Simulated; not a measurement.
## CH$_{2}$BFSi: single-point calculation

CH$_{2}$BFSi, computed with RKS PBE0-D4/def2-TZVPP.

The geometry comes from this level: PBE0-D4/def2-TZVP.

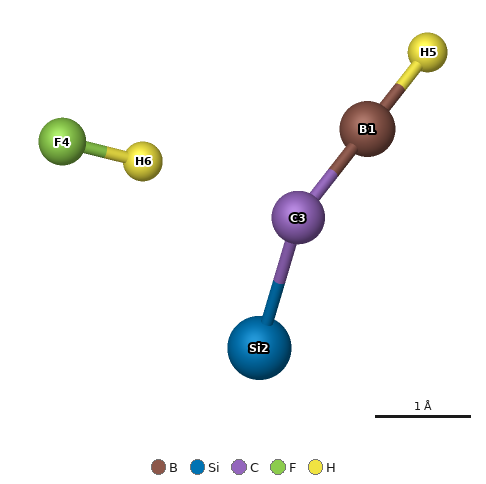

**Figure 1.** The structure as given in the input (ball-and-stick view, seen at a tilt; atoms are numbered from 1 in the order of the input). Bond lengths as drawn: B–C 1.37 Å, B–H 1.18 Å, C–Si 1.69 Å and F–H 0.94 Å.

The input
```yaml
crystal:
  periodic: [false, false, false]
  atoms:
    - {symbol: B, position_ang: [-1.107362, 0.410280, -0.966666]}
    - {symbol: Si, position_ang: [0.421372, -1.456043, -0.056768]}
    - {symbol: C, position_ang: [0.091360, 0.171188, -0.357551]}
    - {symbol: F, position_ang: [0.633706, 1.444915, 2.151498]}
    - {symbol: H, position_ang: [-2.133106, 0.628489, -1.496868]}
    - {symbol: H, position_ang: [0.447885, 1.096619, 1.300281]}
basis:
  gaussian: {orbitals: def2-TZVPP}
hamiltonian: {xc: pbe0, dispersion: d4}
output: {orbitals: {seedname: orbitals}}
```

Machine: 2 threads of Arm Neoverse V2, 23 GiB of memory available, shared host.

Run as:
```bash
dft run in.yaml --threads 2 --pin off --events-out ev --progress --plain --max-ram 4352MiB
```

Output
```
Functional definition: PBE0
  name "PBE0"
  cite "Adamo & Barone, J. Chem. Phys. 110, 6158 (1999) doi:10.1063/1.478522"
  cite "Perdew, Burke & Ernzerhof, Phys. Rev. Lett. 77, 3865 (1996) doi:10.1103/PhysRevLett.77.3865"
  parent pbe
  parameter a = 0.25
  parameter kappa = 0.804
  parameter beta = 0.06672455060314922
  exchange = (1 - a)*pbe_x(kappa = kappa, mu = beta*pi^2/3) + a*exact_x
  correlation = pbe_c(beta = beta)
914 factors; their error is unknown
mean field evaluation 1: about -12320.1784 eV, gradient 6.9e1 eV
mean field evaluation 2: about -12275.3006 eV, gradient 1.2e2 eV
mean field evaluation 4: about -12330.5381 eV, gradient 1.5e1 eV
mean field evaluation 8: about -12331.1495 eV, gradient 1.0e-1 eV
mean field evaluation 16: about -12331.1789 eV, gradient 3.4e-4 eV
mean field -12331.17885865 eV, -453.1624646822 hartree, gradient 8.4e-5 eV, S^2 0.000000; 0 other end points of the search recorded, 0 dependent functions left out
reference -12331.17888623 eV, -453.1624656957 hartree; 18, 18 occupied and 145, 145 virtual orbitals, 914 factors
Total energy: -12331.28252959 eV, -453.1662745191 hartree
```

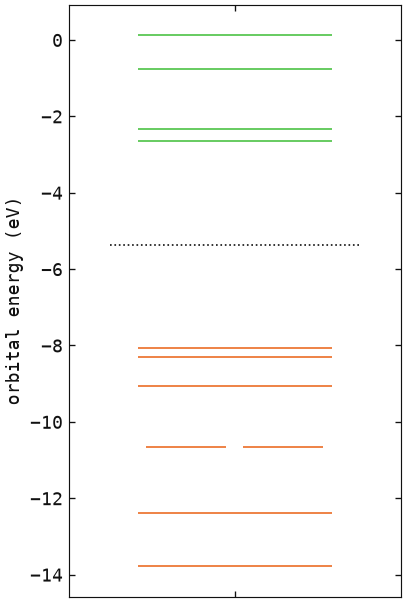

**Figure 2.** Orbital energies near the frontier; the dotted line parts filled from empty levels, and levels within 0.02 eV of each other stand side by side. Highest filled −8.07 eV, lowest empty −2.65 eV, 5.42 eV apart.

Key numbers

| quantity | value |
| --- | --- |
| outcome | converged |
| total energy | −12331.2825 eV |
| mean-field energy | −12331.1789 eV |
| dispersion energy | −0.1036 eV |
| SCF solution under orbital rotations | stable |
| HOMO | −8.07 eV |
| LUMO | −2.65 eV |
| wall time | 1.9 s (CPU time 3.7 s) |
| peak memory | 0.29 GiB |
